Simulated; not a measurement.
# Ni: spin-wave dispersion

Ni, cubic, space group Im3̄m (No. 229), with a = 2.767 Å. Magnons computed with PBEsol, from exchange couplings between the atomic moments.

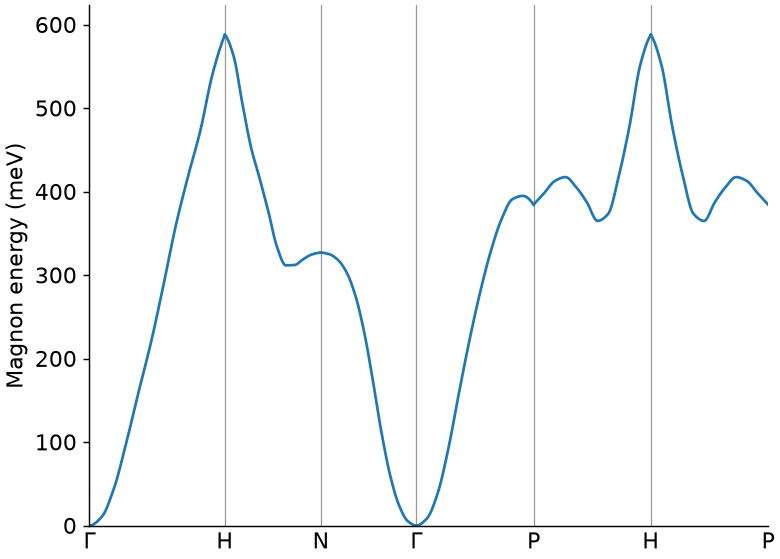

The order computed is ferromagnetic, with moments of 0.54 μB on Ni. Of the magnetic orders that were compared for this material it has the lowest energy; the real crystal may still order differently. The one branch reaches up to 587.9 meV, at H. From Γ towards H the energy starts as the square of the wavevector, as it should in a ferromagnet. Spin–orbit coupling, which would open a small gap at Γ, and the damping by electron–hole excitations are left out. In a metal that damping can wash out the upper part of the spectrum.

This is not the usual form of Ni, which has the space group Fm3̄m.

The run (SCF, exchange couplings and bands, from a saved state, PBEsol, spin-polarised, Ni, 1 atom, k-mesh 18×18×18, cutoff 420 eV) took 71 s on 4 threads of Arm Neoverse V1, shared host. The earlier runs whose files it reads are not counted.
